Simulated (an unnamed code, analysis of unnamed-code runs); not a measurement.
## Preparing ScOF (P2_1/c) as a host crystal

Aim: the runs on the perfect crystal ScOF (P2_1/c) that a defect calculation needs first.

Method: plane-wave PAW DFT, LDA; relaxation of the host's cell and atoms, in the first sound run; inputs show where later runs differ, in the unnamed code.

## Step 1: The structure

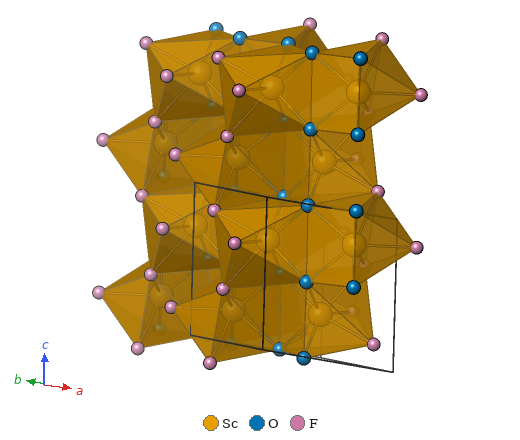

Start, viewed slightly off an axis; scandium orange, oxygen blue, fluorine pink. 1×2×2 cells are drawn. Some periodic images of atoms are drawn too.

## Step 2: Host cell relaxation

Lattice and positions are set free, within the symmetry that the program keeps.

cell/input.yaml

```yaml
crystal:
  lattice:
    - [5.1842765, 0.0, 0.0]
    - [0.0, 5.1559509, 0.0]
    - [-0.898973, 0.0, 5.1720209]
  atoms:
    - { symbol: Sc, position: [0.69218549, 0.47249164, 0.28775489] }
    - { symbol: Sc, position: [0.30781451, 0.97249164, 0.21224511] }
    - { symbol: Sc, position: [0.30781451, 0.52750836, 0.71224511] }
    - { symbol: Sc, position: [0.69218549, 0.02750836, 0.78775489] }
    - { symbol: O, position: [0.54410088, 0.74629338, 0.0121575] }
    - { symbol: O, position: [0.45589912, 0.24629338, 0.4878425] }
    - { symbol: O, position: [0.45589912, 0.25370662, 0.9878425] }
    - { symbol: O, position: [0.54410088, 0.75370662, 0.5121575] }
    - { symbol: F, position: [0.94311019, 0.32531447, 0.65783167] }
    - { symbol: F, position: [0.05688981, 0.82531447, 0.84216833] }
    - { symbol: F, position: [0.05688981, 0.67468553, 0.34216833] }
    - { symbol: F, position: [0.94311019, 0.17468553, 0.15783167] }
basis:
  ecutwfc: 420
  xc_grid: 2
hamiltonian:
  xc: lda
kpoints:
  mp_grid: { grid: [6, 6, 6] }
scf:
  occupations: { method: fixed }
  max_iter: 100
relax:
  f_tol: 0.005
  max_steps: 60
  cell: {}
output:
  forces: true
  stress: true
checkpoint:
  write: "../cell.run"
  compress: false
  write_wavefunctions: false
  write_every: 100000
```

On the command line:

```console
dft run input.yaml --threads 4 --pin off --max-ram 7536MiB --backend cpu --events-out ev --progress --plain --runs-dir out
```

Numbers of over 12 decimals in the logs are rounded to 6 here.

The log of the run:

```text
[... repeated set-up lines and file paths are left out, and long positions are rounded to six places ...]
Engine: dft, x86_64-unknown-linux-gnu
Pseudopotentials: kind: paw
Pseudopotential: Sc, paw, valence charge 11, recommended cutoff 420 eV (normal), Sc.paw
Pseudopotential: O, paw, valence charge 6, recommended cutoff 420 eV (normal), O.paw
Pseudopotential: F, paw, valence charge 7, recommended cutoff 420 eV (normal), F.paw
Functional definition: SPW92
  exchange = slater_x
  correlation = pw_c
Crystal: 12 atoms, lattice volume = 138.247 Å³
Basis set: ecut = 420 eV, 2709 PW (Γ), exchange–correlation on 72×72×72 points (8 copies of the dense FFT grid, shifted against one another)
Bands: 60, of which v1, the nominal top of the filled ones, is band 48 counted from 1 (47 counted from 0)
Symmetry: 4 space group operations
Space group: P21/c (ITA 14), of the structure as read, at distance tolerance 5.2e-5 Å
k-points: 80 of 216
Non-local potential: Sc, projectors of the file, l = 0: 3, l = 1: 2, l = 2: 3, l = 3: 1
Non-local potential: O, projectors of the file, l = 0: 2, l = 1: 2, l = 2: 1
Non-local potential: F, projectors of the file, l = 0: 2, l = 1: 2, l = 2: 1
PAW form: soft (Blöchl's): semilocal exchange-correlation on the pseudo side does not see the compensation charge
PAW frozen core: Sc, regenerated for the run's functional, and the local potential with it (the file was generated under x = pbe(κ = 0.804, μ = 0.219515), c = pbe(β = 0.066725))
PAW frozen core: O, regenerated for the run's functional, and the local potential with it (the file was generated under x = pbe(κ = 0.804, μ = 0.219515), c = pbe(β = 0.066725))
PAW frozen core: F, regenerated for the run's functional, and the local potential with it (the file was generated under x = pbe(κ = 0.804, μ = 0.219515), c = pbe(β = 0.066725))
PAW one-centre angular grid: Sc, 590 points (default); XC on 64 Gauss nodes
PAW one-centre angular grid: O, 110 points (default); XC on 64 Gauss nodes
PAW one-centre angular grid: F, 110 points (default); XC on 64 Gauss nodes
Initial density: superposition of atomic densities (neutral atoms: chi_scale 0, normalization atom), corrected by the library's trained network
Initial wavefunctions: pseudopotential atomic-orbital guess
Functional: x = slater, c = lda
SCF iter   1: F=—  HF=-13777.424473 eV  |F-HF|=—  |Δ(HF+E_count)|=         —  Δρ=2.10e-2  dr2=5.06e-1  ethr=1.77e-3  ⟨swp⟩=3.1  Hψ=15753  notcnv=0  defer=552
preconditioner: auto → Resta (q_TF=auto, 2.567 Å⁻¹)  ε∞=4.0  [insulator: Δε(μ)=4.166 eV  Ē_g=17.214 eV  n_scr=36 (ndim 8)  ℏωp=29.6 eV  f_vac=0.065  ε∞_Penn≈4.0]
SCF iter   2: F=—  HF=-13777.307127 eV  |F-HF|=—  |Δ(HF+E_count)|=   1.17e-1  Δρ=7.48e-3  dr2=4.09e-2  ethr=5.28e-4  ⟨swp⟩=2.1  Hψ=8062  notcnv=0  defer=779
SCF iter   3: F=—  HF=-13777.297201 eV  |F-HF|=—  |Δ(HF+E_count)|=   9.93e-3  Δρ=2.72e-3  dr2=7.31e-3  ethr=4.26e-5  ⟨swp⟩=2.1  Hψ=6730  notcnv=0  defer=560
automatic band count: iteration 3 solves 57 bands in place of 60: the levels show a gap, and the empty bands left out lie too high to hold charge; the band table lists the bands solved (type scf.n_extra_bands for more)
SCF iter   4: F=—  HF=-13777.295602 eV  |F-HF|=—  |Δ(HF+E_count)|=   1.60e-3  Δρ=1.28e-3  dr2=1.51e-3  ethr=7.61e-6  ⟨swp⟩=3.0  Hψ=8295  notcnv=0  defer=560
SCF iter   5: F=—  HF=-13777.295238 eV  |F-HF|=—  |Δ(HF+E_count)|=   3.64e-4  Δρ=2.57e-4  dr2=1.09e-4  ethr=1.57e-6  ⟨swp⟩=2.0  Hψ=7040  notcnv=0  defer=560
SCF iter   6: F=—  HF=-13777.295231 eV  |F-HF|=—  |Δ(HF+E_count)|=   7.27e-6  Δρ=5.91e-5  dr2=7.59e-6  ethr=1.14e-7  ⟨swp⟩=2.8  Hψ=7050  notcnv=0  defer=243
SCF iter   7: F=—  HF=-13777.295230 eV  |F-HF|=—  |Δ(HF+E_count)|=   1.17e-6  Δρ=1.43e-5  dr2=3.28e-7  ethr=7.90e-9  ⟨swp⟩=2.6  Hψ=7906  notcnv=0  defer=240
SCF iter   8: F=-13777.295230 eV  HF=-13777.295230 eV  |F-HF|=5.06e-9  |Δ(HF+E_count)|=   3.24e-8  Δρ=4.04e-6  dr2=2.28e-8  ethr=1.04e-10  ⟨swp⟩=4.0  Hψ=14502  notcnv=0
SCF 1 converged in 8 iterations: F = -13777.295230 eV  dr2 = 2.28e-8
  greatest PAW one-centre occupation: 0.998 electrons in one spin orbital (limit 2), on the Sc atom at site 3 (counted from 0), in its partial waves of l = 0
relax step   1: F+E_penalty+E_count = -13777.29522975 eV  Δ(F+E_penalty+E_count) = +0.000e0 eV  max|allowed force component| = 1.373e-1 eV/Å  Δτ_max = 0.0000 Å  P = -8.728 GPa  Ω = 138.247 Å³  (8 SCF iters, dr2 threshold 1.00e-7 eV, accepted)
[... the SCF cycles and remarks between the steps are left out from here to the last step ...]
relax step   2: F+E_penalty+E_count = -13777.51957725 eV  Δ(F+E_penalty+E_count) = -2.243e-1 eV  max|allowed force component| = 2.992e-2 eV/Å  Δτ_max = 0.0032 Å  P = -1.598 GPa  Ω = 132.472 Å³  energy of the carried Pulay correction = +3.463e-2 eV  (7 SCF iters, dr2 threshold 1.20e-6 eV, accepted)
relax step   3: F+E_penalty+E_count = -13777.53355351 eV  Δ(F+E_penalty+E_count) = -1.398e-2 eV  max|allowed force component| = 1.902e-2 eV/Å  Δτ_max = 0.0034 Å  P = +0.139 GPa  Ω = 131.215 Å³  energy of the carried Pulay correction = +4.236e-2 eV  (6 SCF iters, dr2 threshold 1.20e-6 eV, accepted)
relax step   4: F+E_penalty+E_count = -13777.53335965 eV  Δ(F+E_penalty+E_count) = +1.939e-4 eV  max|allowed force component| = 1.384e-2 eV/Å  Δτ_max = 0.0006 Å  P = +0.036 GPa  Ω = 131.272 Å³  energy of the carried Pulay correction = +4.201e-2 eV  (4 SCF iters, dr2 threshold 2.56e-7 eV, accepted)
relax step   5: F+E_penalty+E_count = -13777.53320246 eV  Δ(F+E_penalty+E_count) = +1.572e-4 eV  max|allowed force component| = 3.373e-3 eV/Å  Δτ_max = 0.0048 Å  P = +0.001 GPa  Ω = 131.318 Å³  energy of the carried Pulay correction = +4.172e-2 eV  (6 SCF iters, dr2 threshold 3.76e-8 eV, accepted)
relax step   6: F+E_penalty+E_count = -13777.50174115 eV  Δ(F+E_penalty+E_count) = +3.146e-2 eV  max|allowed force component| = 3.819e-3 eV/Å  Δτ_max = 0.0000 Å  P = -0.453 GPa  Ω = 131.318 Å³  stress off target by 4.68e-1 GPa  SCF on the basis re-selected at this cell (its energy is not comparable with the rows above)  (7 SCF iters)
relax step   7: F+E_penalty+E_count = -13777.50431292 eV  Δ(F+E_penalty+E_count) = -2.572e-3 eV  max|allowed force component| = 3.070e-3 eV/Å  Δτ_max = 0.0018 Å  P = -0.009 GPa  Ω = 130.979 Å³  energy of the carried Pulay correction = +2.070e-3 eV  (6 SCF iters, dr2 threshold 5.47e-7 eV, accepted)
iter 1 solved again at ethr=1.29e-9 eV; its pass at ethr=3.10e-3 eV (dr2=1.24e-6 eV) is discarded
SCF iter   1: F=—  HF=-13777.502146 eV  |F-HF|=—  |Δ(HF+E_count)|=         —  Δρ=3.72e-5  dr2=3.06e-7  ethr=1.29e-9  ⟨swp⟩=4.0  Hψ=30123  notcnv=0  defer=800
SCF iter   2: F=—  HF=-13777.502146 eV  |F-HF|=—  |Δ(HF+E_count)|=   5.75e-8  Δρ=1.63e-5  dr2=9.38e-8  ethr=3.19e-10  ⟨swp⟩=2.0  Hψ=6869  notcnv=0  defer=800
SCF iter   3: F=—  HF=-13777.502146 eV  |F-HF|=—  |Δ(HF+E_count)|=   3.99e-9  Δρ=7.64e-6  dr2=1.55e-8  ethr=9.77e-11  ⟨swp⟩=2.0  Hψ=6141  notcnv=0  defer=800
SCF iter   4: F=—  HF=-13777.502146 eV  |F-HF|=—  |Δ(HF+E_count)|=   1.84e-9  Δρ=1.43e-6  dr2=2.36e-9  ethr=1.61e-11  ⟨swp⟩=2.1  Hψ=6439  notcnv=0  defer=800
SCF iter   5: F=—  HF=-13777.502146 eV  |F-HF|=—  |Δ(HF+E_count)|=  2.36e-10  Δρ=5.11e-7  dr2=4.77e-10  ethr=2.45e-12  ⟨swp⟩=2.0  Hψ=6541  notcnv=0  defer=800
SCF iter   6: F=-13777.502146 eV  HF=-13777.502146 eV  |F-HF|=3.64e-12  |Δ(HF+E_count)|=  4.37e-11  Δρ=1.47e-7  dr2=4.84e-11  ethr=1.00e-12  ⟨swp⟩=4.0  Hψ=14626  notcnv=0
SCF 8 converged in 6 iterations: F = -13777.502146 eV  dr2 = 4.84e-11
relax step   8: F+E_penalty+E_count = -13777.50214576 eV  Δ(F+E_penalty+E_count) = +2.167e-3 eV  max|allowed force component| = 3.117e-3 eV/Å  Δτ_max = 0.0000 Å  P = -0.025 GPa  Ω = 130.979 Å³  stress off target by 3.12e-2 GPa  SCF on the basis re-selected at this cell (its energy is not comparable with the rows above)  (6 SCF iters)
basis re-selected at this cell: Δ(F+E_penalty+E_count) = +2.167e-3 eV, ΔP = -0.017 GPa vs the last step (what re-selecting the basis moved, of the pressure what is left beyond the Pulay correction that the steps carried, after the strain that the cell walked [...]
SCF converged after 6 iterations
Free energy (F): -13777.502146 eV
Harris-Foulkes:  -13777.502146 eV  (|F-HF|=3.64e-12)
Internal energy: -13777.502146 eV  (E = F + TS)
E sigma→0 (E₀):  -13777.502146 eV
Fermi energy:    7.647104 eV
--- Per-component energies (eV) ---
  E_band       = -679.959669
  E_kinetic    = 2583.666556
  E_local      = -6428.387033  (includes V_loc(G=0)·N_el)
  E_nonlocal   = 829.746744
  E_hartree    = 2258.879843
  E_xc         = -1026.570199
  E_vxc        = -1306.904926  (∫ρ·V_xc dr)
  E_paw        = -4974.041436  (= ΣΔE_a)
  E_vpaw       = -875.858748  (= ΣTr[D̂ρ^β])
  E_aug_tail   = 0.018387  (compensation charges beyond the density's cutoff)
  E_ewald      = -7022.875391
  E_core_change = 2.060384  (= ΣΔE_core)
  E_smearing   = -0.000000  (= −TS)
  E_closure    = -0.000000  (closes the sum)
  Σ components = -13777.502146   (vs F -13777.502146, Δ=0.00e0)
--- Forces (eV/Å), atoms counted from 1 ---
  atom   1  Sc     0.00311691    -0.00073027     0.00037343
  atom   2  Sc    -0.00311691    -0.00073027    -0.00037343
  atom   3  Sc    -0.00311691     0.00073027    -0.00037343
  atom   4  Sc     0.00311691     0.00073027     0.00037343
  atom   5  O     -0.00105042    -0.00003453    -0.00023693
  atom   6  O      0.00105042    -0.00003453     0.00023693
  atom   7  O      0.00105042     0.00003453     0.00023693
  atom   8  O     -0.00105042     0.00003453    -0.00023693
  atom   9  F     -0.00164572    -0.00031761    -0.00037087
  atom  10  F      0.00164572    -0.00031761     0.00037087
  atom  11  F      0.00164572     0.00031761     0.00037087
  atom  12  F     -0.00164572     0.00031761    -0.00037087
  max |Σ_I F_I| component: 0.00e0 eV/Å
--- Stress (GPa, compression-positive) ---
       -0.031157       0.000000      -0.000691
        0.000000      -0.020885       0.000000
       -0.000691       0.000000      -0.023609
  P = ⅓ Tr σ = -0.0252 GPa (-0.252 kbar)
--- Relaxed structure (6 steps of the walk, 6 accepted, 2 SCFs on fresh bases) ---
  F+E_penalty+E_count = -13777.50214576 eV   max|allowed force component| = 3.117e-3 eV/Å   (the final SCF, on the basis selected at the relaxed cell)
  cell:  # Å, volume = 130.9787 Å³
    - [5.091839, 0.0, -0.011779]
    - [0.0, 5.066816, 0.0]
    - [-0.894695, 0.0, 5.078880]
  atoms:
    - { symbol: Sc, position: [0.692505, 0.470785, 0.288215] }
    - { symbol: Sc, position: [0.307495, 0.970785, 0.211785] }
    - { symbol: Sc, position: [0.307495, 0.529215, 0.711785] }
    - { symbol: Sc, position: [0.692505, 0.029215, 0.788215] }
    - { symbol: O, position: [0.545208, 0.746273, 0.011899] }
    - { symbol: O, position: [0.454792, 0.246273, 0.488101] }
    - { symbol: O, position: [0.454792, 0.253727, 0.988101] }
    - { symbol: O, position: [0.545208, 0.753727, 0.511899] }
    - { symbol: F, position: [0.942892, 0.325700, 0.657376] }
    - { symbol: F, position: [0.057108, 0.825700, 0.842624] }
    - { symbol: F, position: [0.057108, 0.674300, 0.342624] }
    - { symbol: F, position: [0.942892, 0.174300, 0.157376] }
```

The job ended after 47 s (4 threads of Intel Xeon Platinum 8488C (Sapphire Rapids), shared host; peak memory 0.88 GiB; 3 min of CPU time).

Relaxation path:

| step | energy less that of the first step (eV) | largest force component (eV/Å) | pressure (GPa) | volume (Å³) |
| --- | --- | --- | --- | --- |
| 1 | 0.0000 | 0.1373 | -8.73 | 138.25 |
| 2 | -0.2243 | 0.0299 | -1.60 | 132.47 |
| 3 | -0.2383 | 0.0190 | 0.14 | 131.21 |
| 4 | -0.2381 | 0.0138 | 0.04 | 131.27 |
| 5 | -0.2380 | 0.0034 | 0.00 | 131.32 |
| 6 | -0.2065 | 0.0038 | -0.45 | 131.32 |
| 7 | -0.2091 | 0.0031 | -0.01 | 130.98 |
| 8* | -0.2069 | 0.0031 | -0.03 | 130.98 |

Relaxation steps marked * repeat the geometry before them on a plane-wave basis chosen anew for their cell, so energy and pressure can jump there. The log counts 2 steps on a newly chosen plane-wave basis, not all of them marked here; energy and pressure can jump at such steps.

The run keeps the 4 symmetry operations that it works with, so distortions that break them were not tested.

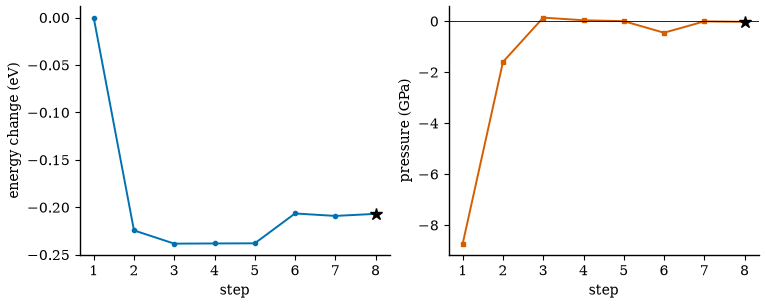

Energy and pressure along the relaxation. Stars mark steps on a basis chosen anew.

| cell as run | before | after | change |
| --- | --- | --- | --- |
| a (Å) | 5.184 | 5.092 | -1.8 % |
| b (Å) | 5.156 | 5.067 | -1.7 % |
| c (Å) | 5.250 | 5.157 | -1.8 % |
| β (°) | 99.86 | 100.12 | +0.3 % |
| volume (Å³/atom) | 11.52 | 10.91 | -5.3 % |

Numbers from this step:

- pressure: -0.02522 GPa

The relaxation ends with a largest force component of 0.0031 eV/Å and a pressure of -0.03 GPa.

## Step 3: Primitive cell on a dense mesh

A dense mesh gives the host's converged energy, against which the supercell's sampling is tested.

This step: plane-wave PAW DFT, LDA; single point of the host's primitive cell on a dense mesh (unnamed code).

dense/input.yaml

```yaml
crystal:
  lattice:
    - [5.0918386981, 0.0, -0.0117785069]
    - [0.0, 5.0668156861, 0.0]
    - [-0.8946946008, 0.0, 5.0788796081]
  atoms:
    - { symbol: Sc, position: [0.6925048593, 0.4707852154, 0.2882151794] }
    - { symbol: Sc, position: [0.3074951407, 0.9707852154, 0.2117848206] }
    - { symbol: Sc, position: [0.3074951407, 0.5292147846, 0.7117848206] }
    - { symbol: Sc, position: [0.6925048593, 0.0292147846, 0.7882151794] }
    - { symbol: O, position: [0.5452078747, 0.746272584, 0.0118994671] }
    - { symbol: O, position: [0.4547921253, 0.246272584, 0.4881005329] }
    - { symbol: O, position: [0.4547921253, 0.253727416, 0.9881005329] }
    - { symbol: O, position: [0.5452078747, 0.753727416, 0.5118994671] }
    - { symbol: F, position: [0.9428922123, 0.325699852, 0.6573756785] }
    - { symbol: F, position: [0.0571077877, 0.825699852, 0.8426243215] }
    - { symbol: F, position: [0.0571077877, 0.674300148, 0.3426243215] }
    - { symbol: F, position: [0.9428922123, 0.174300148, 0.1573756785] }
basis:
  ecutwfc: 420
  xc_grid: 2
hamiltonian:
  xc: lda
kpoints:
  mp_grid: { grid: [6, 6, 6] }
scf:
  occupations: { method: fermi_dirac, width: 0.01 }
  max_iter: 80
```

The log of the run:

```text
[...]
Crystal: 12 atoms, lattice volume = 130.979 Å³
Basis set: ecut = 420 eV, 2551 PW (Γ), exchange–correlation on 72×72×72 points (8 copies of the dense FFT grid, shifted against one another)
Bands: 60, of which v1, the nominal top of the filled ones, is band 48 counted from 1 (47 counted from 0)
Symmetry: 4 space group operations
[...]
k-points: 80 of 216
[...]
SCF iter   1: F=—  HF=-13777.627318 eV  |F-HF|=—  |Δ(HF+E_count)|=         —  Δρ=2.11e-2  dr2=4.78e-1  ethr=1.77e-3  ⟨swp⟩=5.0  Hψ=17603  notcnv=0  defer=55
[...]
SCF iter   8: F=-13777.502146 eV  HF=-13777.502146 eV  |F-HF|=1.02e-10  |Δ(HF+E_count)|=   1.33e-8  Δρ=3.61e-6  dr2=1.48e-8  ethr=1.36e-10  ⟨swp⟩=2.1  Hψ=8727  notcnv=0
SCF 1 converged in 8 iterations: F = -13777.502146 eV  dr2 = 1.48e-8
[...]
SCF converged after 8 iterations
Free energy (F): -13777.502146 eV
[...]
Internal energy: -13777.502146 eV  (E = F + TS)
E sigma→0 (E₀):  -13777.502146 eV
Fermi energy:    9.932198 eV
[...]
```

Elapsed: 5.5 s, on 4 threads; peak memory 0.82 GiB; 21 s of CPU time.

In the SCF lines HF is the Harris–Foulkes energy and dr2 the Hartree energy of the density residual, in eV; the loop may stop once dr2 is under the threshold and the program's other checks hold. Hψ counts applications of the Hamiltonian.

(Continued in part 2 of 3.)

[Logs are printed without paths, hosts, clocks, repeated set-up lines and the standing remarks that a program may print on its own settings, such as how far it seeks lower states.]

[Hosts, paths, dates, database ids (printed as entryN), source tags and the programs' standing remarks are cut or masked in the printed files.]

[Runs of the host that timed out are not shown.]

[For some hosts the program warned that the k-mesh of the response run may be too coarse for force constants and the static dielectric constant; such warnings are not always shown.]
